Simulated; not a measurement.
# Phonon dispersion of CdS

CdS (space group Fm3̄m, No. 225); a = 5.339 Å. The plot shows phonons computed with LDA by linear response on a 3 × 3 × 3 mesh of wavevectors (a plane-wave cutoff of 420 eV and 12 × 12 × 12 k-points), at the computed lattice constants.

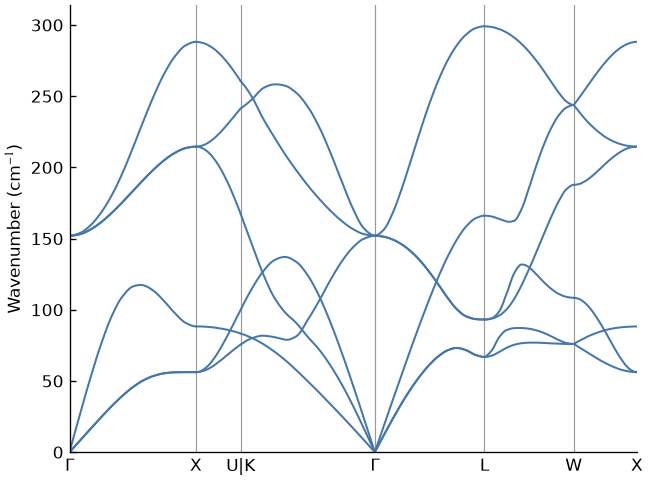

With two atoms in the primitive cell there are six branches, three of them acoustic. The slopes of the acoustic branches next to Γ give speeds of sound towards X of 1.6 km/s for the two transverse waves and 5.1 km/s for the longitudinal one. Along Γ–X, for example, the two lowest branches coincide: they are the transverse acoustic pair, which reaches 56.2 cm⁻¹ at X. The zero-point energy comes to 26.4 meV per atom.

CdS normally takes another structure (P6₃mc).

Measured cost: 2.5 min on 2 threads of Intel Xeon Platinum 8375C at 2.90GHz (Ice Lake), shared host (DFPT phonons, LDA, CdS, 2 atoms, k-mesh 12×12×12, cutoff 420 eV, q-mesh 3×3×3).
